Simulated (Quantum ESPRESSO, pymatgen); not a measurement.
# TiO2 (Anatase): is the PBE cell converged?

The experiment: a structure determination of TiO2 (Anatase) (doi:10.1524/zkri.1972.136.3-4.273, 1972; from the Crystallography Open Database) gives coordinates of symmetry I4_1/amd and, in the standard setting, a = 3.7842 Å, c = 9.5146 Å, at 298.15 K. Of 3 other database entries left by a screen for date, conditions and known doubts (one for each paper, copies merged, outliers from papers on other subjects dropped), 3 agree within 0.3 % on the edges; their volumes differ by 0.0 to +0.1 %. The database also has entries of this formula in P4_2/mnm, Pbca and Pbcn, which weren't examined. The runs start from another database entry of the same phase, one of these (a = 3.7850 Å, c = 9.5196 Å). The calculations give a static lattice, without the thermal and zero-point expansion that the measured cell holds, so a cell somewhat smaller than measured can be the better one. Before PBE is judged against this, how far do numerical settings move its result?

Main program and level: Quantum ESPRESSO 7.5; plane-wave DFT, scalar-relativistic, without spin-orbit coupling; levels PBE, program as each step says.

## (1) The starting structure

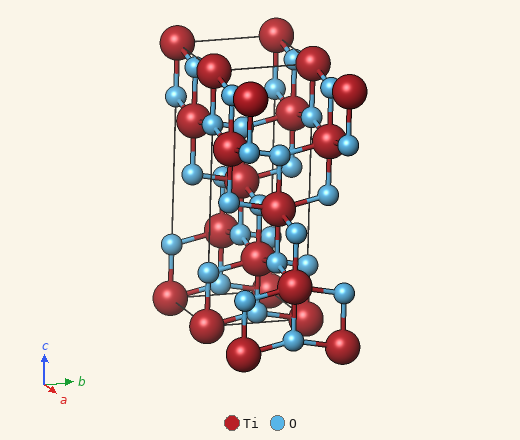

The starting structure, seen slightly off an axis (titanium red, oxygen blue). 2×1×1 cells are drawn. This picture shows the conventional cell, with its axes. Some periodic images of atoms are drawn too.

## (2) PBE, the base run (Quantum ESPRESSO, GBRV 1.5 ultrasoft)

PBE is the base level; it sets the cell against which the other runs are read. The cutoff is 544 eV.

pw.in

```
&control
  calculation = 'vc-relax'
  pseudo_dir = './'
  outdir = './tmp'
  disk_io = 'none'
  tstress = .true.
  tprnfor = .true.
  forc_conv_thr = 3.89e-04
  etot_conv_thr = 1.0e-4
  nstep = 60
/
&system
  ibrav = 0
  nat = 6
  ntyp = 2
  ecutwfc = 40
  ecutrho = 240
  occupations = 'smearing'
  smearing = 'fd'
  degauss = 0.00367
/
&electrons
  conv_thr = 3.0e-08
  mixing_beta = 0.4
  electron_maxstep = 120
/
&ions
/
&cell
  press_conv_thr = 0.15
/
ATOMIC_SPECIES
  Ti 47.867 ti_pbe_v1.4.uspp.F.UPF
  O 15.999 o_pbe_v1.2.uspp.F.UPF
CELL_PARAMETERS angstrom
  -1.89250000 1.89250000 4.75980000
  1.89250000 -1.89250000 4.75980000
  1.89250000 1.89250000 -4.75980000
ATOMIC_POSITIONS crystal
  Ti 0.00000000 0.00000000 0.00000000
  Ti 0.75000000 0.25000000 0.50000000
  O 0.21017000 0.21017000 0.00000000
  O 0.96017000 0.46017000 0.50000000
  O 0.53983000 0.03983000 0.50000000
  O 0.78983000 0.78983000 0.00000000
K_POINTS automatic
  10 10 10 0 0 0
```

The run is started by

```sh
OMP_NUM_THREADS=1 mpirun -n 8 pw.x -nk 8 -in pw.in > pw.x.log
```

The program printed:

```text
Program PWSCF v.7.5 starts

     This program is part of the open-source Quantum ESPRESSO suite
     for quantum simulation of materials; please cite
         "P. Giannozzi et al., J. Phys.:Condens. Matter 21 395502 (2009);
         "P. Giannozzi et al., J. Phys.:Condens. Matter 29 465901 (2017);
         "P. Giannozzi et al., J. Chem. Phys. 152 154105 (2020);
          URL
     in publications or presentations arising from this work. More details at

     Parallel version (MPI & OpenMP), running on       8 processor cores
     Number of MPI processes:                 8
     Threads/MPI process:                     1

     MPI processes distributed on     1 nodes
     205864 MiB available memory on the printing compute node when the environment starts

     Current dimensions of program PWSCF are:
     Max number of different atomic species (ntypx) = 10
     Max number of k-points (npk) =  40000
     Max angular momentum in pseudopotentials (lmaxx) =  4
     Message from routine setup:
     using ibrav=0 with symmetry is DISCOURAGED, use correct ibrav instead

     K-points division:     npool     =       8
     Subspace diagonalization in iterative solution of the eigenvalue problem:
     a serial algorithm will be used

     G-vector sticks info
     --------------------
     sticks:   dense  smooth     PW     G-vecs:    dense   smooth      PW
     Sum        1745    1161    425                28957    15761    3509

     Using Slab Decomposition

     bravais-lattice index     =            0
     lattice parameter (alat)  =      10.3192  a.u.
     unit-cell volume          =     460.1687 (a.u.)^3
     number of atoms/cell      =            6
     number of atomic types    =            2
     number of electrons       =        48.00
     number of Kohn-Sham states=           29
     kinetic-energy cutoff     =      40.0000  Ry
     charge density cutoff     =     240.0000  Ry
     scf convergence threshold =      3.0E-08
     mixing beta               =       0.4000
     number of iterations used =            8  plain     mixing
     energy convergence thresh.=      1.0E-04
     force convergence thresh. =      3.9E-04
     press convergence thresh. =      1.5E-01
     Exchange-correlation= SLA  PW   PBE  PBE
                           (   1   4   3   4   0   0   0)
     nstep                     =           60

     celldm(1)=  10.319152  celldm(2)=   0.000000  celldm(3)=   0.000000
     celldm(4)=   0.000000  celldm(5)=   0.000000  celldm(6)=   0.000000

     crystal axes: (cart. coord. in units of alat)
               a(1) = (  -0.346570   0.346570   0.871653 )
               a(2) = (   0.346570  -0.346570   0.871653 )
               a(3) = (   0.346570   0.346570  -0.871653 )

     reciprocal axes: (cart. coord. in units 2 pi/alat)
               b(1) = (  0.000000  1.442711  0.573623 )
               b(2) = (  1.442711  0.000000  0.573623 )
               b(3) = (  1.442711  1.442711  0.000000 )

     PseudoPot. # 1 for Ti read from file:
     ./ti_pbe_v1.4.uspp.F.UPF
     Pseudo is Ultrasoft + core correction, Zval = 12.0
     Generated by new atomic code, or converted to UPF format
     Using radial grid of  851 points,  6 beta functions with:
                l(1) =   0
                l(2) =   0
                l(3) =   1
                l(4) =   1
                l(5) =   2
                l(6) =   2
     Q(r) pseudized with  6 coefficients,  rinner =    1.000   1.000   1.000
                                                       1.000   1.000

     PseudoPot. # 2 for O  read from file:
     ./o_pbe_v1.2.uspp.F.UPF
     Pseudo is Ultrasoft + core correction, Zval =  6.0
     Generated by new atomic code, or converted to UPF format
     Using radial grid of  737 points,  5 beta functions with:
                l(1) =   0
                l(2) =   0
                l(3) =   1
                l(4) =   1
[...]
Q(r) pseudized with  8 coefficients,  rinner =    0.900   0.900   0.900
                                                       0.900   0.900

     atomic species   valence    mass     pseudopotential
     Ti               12.00    47.86700     Ti( 1.00)
     O                 6.00    15.99900     O ( 1.00)

     16 Sym. Ops., with inversion, found ( 8 have fractional translation)

   Cartesian axes

     site n.     atom                  positions (alat units)
         1        Ti     tau(   1) = (   0.0000000   0.0000000   0.0000000  )
         2        Ti     tau(   2) = (   0.0000000   0.3465698   0.4358264  )
         3        O      tau(   3) = (  -0.0000000   0.0000000   0.3663906  )
         4        O      tau(   4) = (   0.0000000   0.3465698   0.8022170  )
         5        O      tau(   5) = (   0.0000000   0.3465698   0.0694359  )
         6        O      tau(   6) = (   0.0000000  -0.0000000   1.3769152  )

     number of k points=   102  Fermi-Dirac smearing, width (Ry)=  0.0037
     [... k-point list left out ...]

     Dense  grid:    28957 G-vectors     FFT dimensions: (  60,  60,  54)

     Smooth grid:    15761 G-vectors     FFT dimensions: (  48,  48,  48)

     Estimated max dynamical RAM per process >      57.26 MB

     Estimated total dynamical RAM >     408.60 MB

     Check: negative core charge=   -0.000008

[...]
b(3) = (  1.436122  1.436122  0.000000 )

     PseudoPot. # 1 for Ti read from file:
     ./ti_pbe_v1.4.uspp.F.UPF
     Pseudo is Ultrasoft + core correction, Zval = 12.0
     Generated by new atomic code, or converted to UPF format
     Using radial grid of  851 points,  6 beta functions with:
[...]
Q(r) pseudized with  6 coefficients,  rinner =    1.000   1.000   1.000
                                                       1.000   1.000

     PseudoPot. # 2 for O  read from file:
     ./o_pbe_v1.2.uspp.F.UPF
     Pseudo is Ultrasoft + core correction, Zval =  6.0
     Generated by new atomic code, or converted to UPF format
     Using radial grid of  737 points,  5 beta functions with:
                l(1) =   0
                l(2) =   0
                l(3) =   1
                l(4) =   1
                l(5) =   2
     Q(r) pseudized with  8 coefficients,  rinner =    0.900   0.900   0.900
                                                       0.900   0.900

     atomic species   valence    mass     pseudopotential
     Ti               12.00    47.86700     Ti( 1.00)
     O                 6.00    15.99900     O ( 1.00)

     16 Sym. Ops., with inversion, found ( 8 have fractional translation)

   Cartesian axes

     site n.     atom                  positions (alat units)
         1        Ti     tau(   1) = (  -0.0000000  -0.0000000  -0.0000000  )
         2        Ti     tau(   2) = (   0.0000000   0.3481599   0.4438026  )
         3        O      tau(   3) = (  -0.0000000   0.0000000   0.3667922  )
         4        O      tau(   4) = (  -0.0000000   0.3481599   0.8105948  )
         5        O      tau(   5) = (   0.0000000   0.3481599   0.0770104  )
         6        O      tau(   6) = (  -0.0000000   0.0000000   1.4084182  )

     number of k points=   102  Fermi-Dirac smearing, width (Ry)=  0.0037
     [... k-point list left out ...]

     Dense  grid:    29693 G-vectors     FFT dimensions: (  60,  60,  54)

     Smooth grid:    16145 G-vectors     FFT dimensions: (  48,  48,  48)

     Estimated max dynamical RAM per process >      58.72 MB

     Estimated total dynamical RAM >     419.03 MB

     Check: negative core charge=   -0.000008

     Initial potential from superposition of free atoms

     starting charge      45.9999, renormalised to      48.0000

[...]
Starting wfcs are   36 randomized atomic wfcs

[...]
per-process dynamical memory:    49.9 Mb

     Self-consistent Calculation

[...]
c_bands:  1 eigenvalues not converged
     c_bands:  1 eigenvalues not converged
[...]
total energy              =    -368.46466753 Ry
[...]
iteration # 11     ecut=    40.00 Ry     beta= 0.40
     Davidson diagonalization with overlap
     ethr =  8.57E-09,  avg # of iterations =  2.6

[...]
total cpu time spent up to now is      281.6 secs

     total energy              =    -368.46466764 Ry
     estimated scf accuracy    <       0.00000075 Ry

     iteration # 12     ecut=    40.00 Ry     beta= 0.40
     Davidson diagonalization with overlap
     ethr =  1.56E-09,  avg # of iterations =  4.0

[...]
total cpu time spent up to now is      285.0 secs

     total energy              =    -368.46466789 Ry
     estimated scf accuracy    <       0.00000008 Ry

     iteration # 13     ecut=    40.00 Ry     beta= 0.40
     Davidson diagonalization with overlap
     ethr =  1.77E-10,  avg # of iterations =  1.6

     negative rho (up, down):  2.443E-03 0.000E+00

     total cpu time spent up to now is      287.6 secs

     total energy              =    -368.46466788 Ry
     estimated scf accuracy    <       0.00000002 Ry

     iteration # 14     ecut=    40.00 Ry     beta= 0.40
     Davidson diagonalization with overlap
     ethr =  4.74E-11,  avg # of iterations =  3.3

     negative rho (up, down):  2.443E-03 0.000E+00

     total cpu time spent up to now is      290.7 secs

     total energy              =    -368.46466789 Ry
     estimated scf accuracy    <          1.9E-09 Ry

     iteration # 15     ecut=    40.00 Ry     beta= 0.40
     Davidson diagonalization with overlap
     ethr =  3.87E-12,  avg # of iterations =  2.3

     negative rho (up, down):  2.443E-03 0.000E+00

     total cpu time spent up to now is      293.4 secs

     End of self-consistent calculation
     [... eigenvalues left out ...]
     the Fermi energy is     8.1012 ev

!    total energy              =    -368.46466789 Ry
     estimated scf accuracy    <          5.2E-11 Ry
     smearing contrib. (-TS)   =      -0.00000000 Ry
     internal energy E=F+TS    =    -368.46466789 Ry

     The total energy is F=E-TS. E is the sum of the following terms:
     one-electron contribution =    -164.25226926 Ry
     hartree contribution      =     102.73631404 Ry
     xc contribution           =     -65.23178097 Ry
     ewald contribution        =    -241.71693170 Ry

     convergence has been achieved in  15 iterations

     negative rho (up, down):  2.443E-03 0.000E+00

     Forces acting on atoms (cartesian axes, Ry/au):

[...]
atom    2 type  1   force =    -0.00000000    0.00000000   -0.00000000
     atom    3 type  2   force =    -0.00000000    0.00000000    0.00002028
     atom    4 type  2   force =     0.00000000   -0.00000000    0.00002028
     atom    5 type  2   force =     0.00000000    0.00000000   -0.00002028
     atom    6 type  2   force =     0.00000000    0.00000000   -0.00002028

     Total force =     0.000041     Total SCF correction =     0.000002

     Computing stress (Cartesian axis) and pressure

     negative rho (up, down):  2.443E-03 0.000E+00
          total   stress  (Ry/bohr**3)                   (kbar)     P=        0.52
   0.00000258   0.00000000  -0.00000000            0.38        0.00       -0.00
  -0.00000000   0.00000258  -0.00000000           -0.00        0.38       -0.00
   0.00000000   0.00000000   0.00000539            0.00        0.00        0.79

     Message from routine punch:
     Nothing written, as per user request (disk_io='none')

     [... timings left out ...]
=------------------------------------------------------------------------------=
   JOB DONE.
=------------------------------------------------------------------------------=
```

Run time: 4.9 min. Hardware: 8 MPI ranks of Arm Neoverse V1, shared host; peak memory 0.83 GiB; 39 min of CPU time.

Step by step:

| step | energy less that of the first step (eV) | largest force (eV/Å) | volume (Å³) |
| --- | --- | --- | --- |
| 1 | 0.0000 | 0.1903 | 68.19 |
| 2 | -0.0234 | 0.2046 | 69.71 |
| 3 | -0.0265 | 0.1234 | 69.73 |
| 4 | -0.0288 | 0.0308 | 69.79 |
| 5 | -0.0303 | 0.0083 | 69.86 |
| 6 | -0.0315 | 0.0220 | 69.92 |
| 7 | -0.0329 | 0.0242 | 69.99 |
| 8 | -0.0337 | 0.0111 | 70.08 |
| 9 | -0.0337 | 0.0034 | 70.08 |
| 10 | -0.0337 | 0.0003 | 70.08 |
| 11 | -0.0349 | 0.0005 | 70.08 |

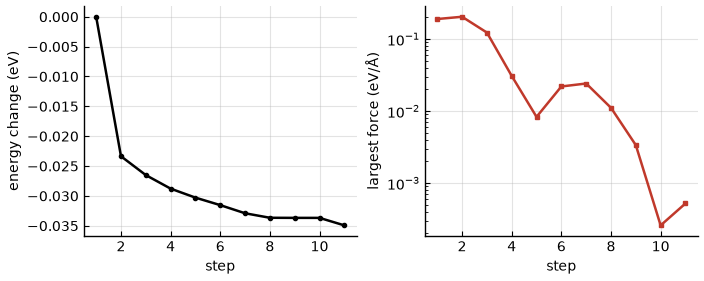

Energy and largest force along the relaxation.

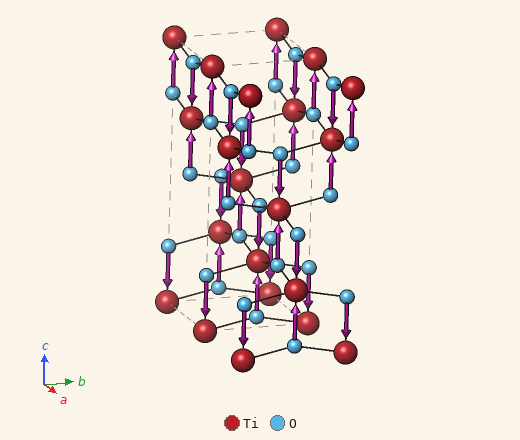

Displacements in the relaxation, exaggerated, measured against the changing cell; the longest in the cell stands for 0.03 Å. 2×1×1 conventional cells are drawn. Some periodic images of atoms are drawn too.

| conventional cell, symmetrised | before | after | change |
| --- | --- | --- | --- |
| a (Å) | 3.785 | 3.802 | +0.5 % |
| b (Å) | 3.785 | 3.802 | +0.5 % |
| c (Å) | 9.520 | 9.694 | +1.8 % |
| volume (Å³/atom) | 11.36 | 11.68 | +2.8 % |

The atoms that moved most (Å, as changes of fractional coordinates times the final cell):

| atom | dx | dy | dz | length |
| --- | --- | --- | --- | --- |
| O3 | 0.000 | 0.000 | -0.034 | 0.034 |
| O4 | 0.000 | 0.000 | -0.034 | 0.034 |
| O5 | 0.000 | 0.000 | 0.034 | 0.034 |
| O6 | 0.000 | 0.000 | 0.034 | 0.034 |

Final coordinates:

```xyz
6
Lattice="-1.9012 1.9012 4.8469 1.9012 -1.9012 4.8469 1.9012 1.9012 -4.8469" Properties=species:S:1:pos:R:3 pbc="T T T"
Ti    0.0000    0.0000    0.0000
Ti    0.0000    1.9012    2.4235
O     0.0000    0.0000    2.0029
O     0.0000    1.9012    4.4264
O     0.0000    1.9012    0.4205
O     0.0000    0.0000    7.6909
```

Quantum ESPRESSO ends a cell relaxation with one calculation on a basis chosen anew, whose energy isn't comparable with those of the walk. The program keeps the symmetry of the start, so no distortion to lower symmetry was tested.

Conventional cell: a = 3.8024 Å (+0.48 %), c = 9.6938 Å (+1.88 %); volume 11.679 Å³ an atom.

PBE: volume error +2.9 %.

## (3) PBE, k-mesh 5×5×5

This run takes the base input with another k-mesh, to see whether the cell has converged in Brillouin-zone sampling.

pw.in, as its differences from that of step 2:

```diff
@@ -46,2 +46,2 @@
 K_POINTS automatic
-  10 10 10 0 0 0
+  5 5 5 0 0 0
```

The program printed:

```text
[banner, memory and clock lines left out]
Program PWSCF v.7.5 starts

          URL

     Message from routine setup:
     using ibrav=0 with symmetry is DISCOURAGED, use correct ibrav instead

     G-vector sticks info

     bravais-lattice index     =            0
     lattice parameter (alat)  =      10.3192  a.u.
     unit-cell volume          =     460.1687 (a.u.)^3
     number of atoms/cell      =            6
[...]
Computing stress (Cartesian axis) and pressure

     negative rho (up, down):  2.444E-03 0.000E+00
          total   stress  (Ry/bohr**3)                   (kbar)     P=        0.57
[...]
0.00000000   0.00000291   0.00000000            0.00        0.43        0.00
   0.00000000   0.00000000   0.00000577            0.00        0.00        0.85

     Message from routine punch:
     Nothing written, as per user request (disk_io='none')

     [... timings left out ...]
[key lines of the parts left out:]
!    total energy              =    -368.46460532 Ry
the Fermi energy is     8.0610 ev
convergence has been achieved in  15 iterations
```

Run time: 76 s. Hardware: 8 MPI ranks; peak memory 0.73 GiB; 10 min of CPU time.

Conventional cell: a = 3.8021 Å (+0.47 %), c = 9.6961 Å (+1.91 %); volume 11.681 Å³ an atom.

PBE, k-mesh 5×5×5: volume error +2.9 %, against +2.9 % for PBE; the edges move by 0.02 % at most.

## (4) PBE, cutoff 735 eV

This run takes the base input with another plane-wave cutoff, for wavefunctions and density alike. Stress converges more slowly with the basis than energy does, so cells feel a low cutoff first.

pw.in, as its differences from that of step 3:

```diff
@@ -15,4 +15,4 @@
   ntyp = 2
-  ecutwfc = 40
-  ecutrho = 240
+  ecutwfc = 54
+  ecutrho = 324
   occupations = 'smearing'
@@ -46,2 +46,2 @@
 K_POINTS automatic
-  5 5 5 0 0 0
+  10 10 10 0 0 0
```

The program printed:

```text
[banner, memory and clock lines left out]
Program PWSCF v.7.5 starts

          URL

     Message from routine setup:
     using ibrav=0 with symmetry is DISCOURAGED, use correct ibrav instead

     G-vector sticks info

     bravais-lattice index     =            0
     lattice parameter (alat)  =      10.3192  a.u.
     unit-cell volume          =     460.1687 (a.u.)^3
     number of atoms/cell      =            6
[...]
Computing stress (Cartesian axis) and pressure

     negative rho (up, down):  2.488E-03 0.000E+00
          total   stress  (Ry/bohr**3)                   (kbar)     P=        0.17
[...]
-0.00000000   0.00000096  -0.00000000           -0.00        0.14       -0.00
  -0.00000000  -0.00000000   0.00000161           -0.00       -0.00        0.24

     Message from routine punch:
     Nothing written, as per user request (disk_io='none')

     [... timings left out ...]
[key lines of the parts left out:]
!    total energy              =    -368.46705283 Ry
the Fermi energy is     8.1173 ev
convergence has been achieved in  15 iterations
```

It took 7.3 min on 8 MPI ranks; peak memory 1 GiB; 58 min of CPU time.

Conventional cell: a = 3.8013 Å (+0.45 %), c = 9.6903 Å (+1.85 %); volume 11.669 Å³ an atom.

PBE, cutoff 735 eV: volume error +2.8 %, against +2.9 % for PBE; the edges move by 0.04 % at most.

(Part 1 of 2 ends here.)

[Logs are printed without paths, hosts, clocks, repeated set-up lines and the standing remarks that a program may print on its own settings, such as how far it seeks lower states.]

[Hosts, paths, dates, database ids (printed as entryN), source tags and the programs' standing remarks are cut or masked in the printed files.]

[Quantum ESPRESSO's closing line is left out.]
